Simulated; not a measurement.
## Single-point calculation, with input and output: AlMgNH3

AlMgNH3, multiplicity 2, computed with UKS wB97M-V/def2-TZVPP.

The geometry is a minimum found at another level. The geometry comes from this level: PBE0-D4/def2-TZVP.

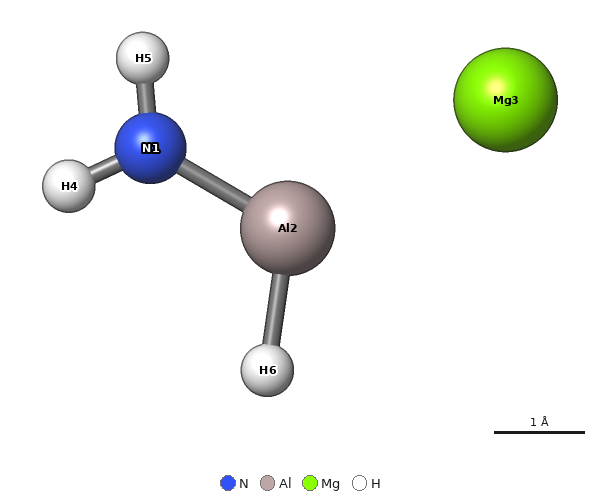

Figure 1. The structure as given in the input (ball-and-stick view, seen on its broad side; atoms are numbered from 1 in the order of the input). Sticks mark near contacts.

### Input
```yaml
crystal:
  periodic: [false, false, false]
  atoms:
    - {symbol: N, position_ang: [-0.667800, 0.427779, -0.674839]}
    - {symbol: Al, position_ang: [0.453537, -0.062440, 0.618726]}
    - {symbol: Mg, position_ang: [1.629568, -2.635879, 0.519557]}
    - {symbol: H, position_ang: [-1.132101, 1.321993, -0.721279]}
    - {symbol: H, position_ang: [-0.932844, -0.139593, -1.463556]}
    - {symbol: H, position_ang: [0.649640, 1.088141, 1.721381]}
basis:
  gaussian: {orbitals: def2-TZVPP}
magnetization: {spin_polarized: true, initial_magnetization: 1}
hamiltonian: {xc: {name: wB97M-V}}
```

Hardware: 2 threads of Arm Neoverse V1, 23 GiB of memory available, shared host.

Command:
```bash
dft run in.yaml --threads 2 --pin off --events-out ev --progress --plain --max-ram 4352MiB
```

### Output
```
Functional definition: wB97M-V
  name "wB97M-V"
  cite "Mardirossian & Head-Gordon, J. Chem. Phys. 144, 214110 (2016) doi:10.1063/1.4952647"
  cite "Becke, J. Chem. Phys. 107, 8554 (1997) doi:10.1063/1.475007"
  cite "Vydrov & Van Voorhis, J. Chem. Phys. 133, 244103 (2010) doi:10.1063/1.3521275"
  # Of w^i u^j: cxij and so on, Table III.
  parameter omega = 0.3/bohr
  parameter cx = 0.15
  parameter cx01 = 1.007
  parameter cx10 = 0.259
  parameter css00 = 0.443
  parameter css04 = -1.437
  parameter css10 = -4.535
  parameter css20 = -3.390
  parameter css43 = 4.278
  parameter cos00 = 1.000
  parameter cos10 = 1.358
  parameter cos20 = 2.924
  parameter cos21 = -8.812
  parameter cos60 = -1.390
  parameter cos61 = 9.142
  parameter b = 6.0
  parameter c = 0.01
  gx(w, u) = 1 - cx + cx01*u + cx10*w
  gss(w, u) = css00 + css04*u^4 + css10*w + css20*w^2 + css43*w^4*u^3
  gos(w, u) = cos00 + cos10*w + (cos20 + cos21*u)*w^2 + (cos60 + cos61*u)*w^6
  exchange = spin_sum(e_x_unif_sr(omega)*gx(b97_w, b97_u_x)) + cx*exact_x_sr(omega) + exact_x_lr(omega)
  correlation = spin_sum(e_c_pw_mod_same_spin*gss(b97_w, b97_u_same))
      + integral(e_c_pw_mod_opposite_spin*gos(b97_w_opposite, b97_u_opposite)) + vv10(b, c)
892 factors; their error is unknown
231 factors; integrals over basis functions are off by at most 4.0e-5 eV
mean field evaluation 1: about -13572.7273 eV, gradient 4.0e1 eV
mean field evaluation 2: about -13570.0137 eV, gradient 4.6e1 eV
mean field evaluation 4: about -13579.3137 eV, gradient 8.4e-1 eV
mean field evaluation 8: about -13579.3428 eV, gradient 7.9e-2 eV
mean field evaluation 16: about -13579.3596 eV, gradient 8.1e-4 eV
mean field -13579.35956462 eV, -499.0322595791 hartree, gradient 5.7e-5 eV, S^2 0.755012; 2 other end points of the search recorded, 0 dependent functions left out
reference -13579.35961559 eV, -499.0322614524 hartree; 18, 17 occupied and 129, 130 virtual orbitals, 892 factors
Total energy: -13579.35961559 eV, -499.0322614524 hartree
```

### Summary

```json
{"quantity": "outcome", "value": "converged"}
{"quantity": "total energy", "value": "−13579.3596 eV"}
{"quantity": "⟨S²⟩", "value": "0.755"}
{"quantity": "SCF solution under orbital rotations", "value": "stable"}
{"quantity": "wall time", "value": "15 s (CPU time 29 s)"}
{"quantity": "peak memory", "value": "0.53 GiB"}
```
